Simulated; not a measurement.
# How the atoms sit in K₂S₂O₇

K₂S₂O₇ in the monoclinic space group C2/c, with a = 12.512 Å, b = 7.336 Å, c = 7.287 Å and β = 91.2°. Cell and atoms were relaxed with PBEsol.

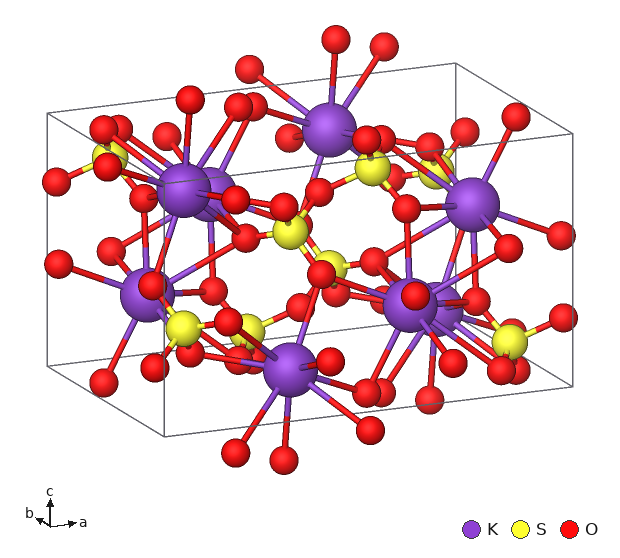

Thin lines mark the conventional cell. Atoms beyond the cell are drawn where they complete the neighbours of those inside.

**How many O atoms surround each K, and how far away?** Nine O, six at 2.71–2.81 Å and three at 3.13–3.20 Å.

**By how many O atoms is S surrounded, and in which shape?** Four O, at the corners of a distorted tetrahedron, three at 1.45–1.46 Å and one at 1.66 Å.

The run says nothing on whether this crystal structure is the stable one.

Run time: 4.7 min on 4 threads of Arm Neoverse V2, shared host (cell relaxation, PBEsol, K2S2O7, 22 atoms, k-mesh 5×5×4, cutoff 420 eV).
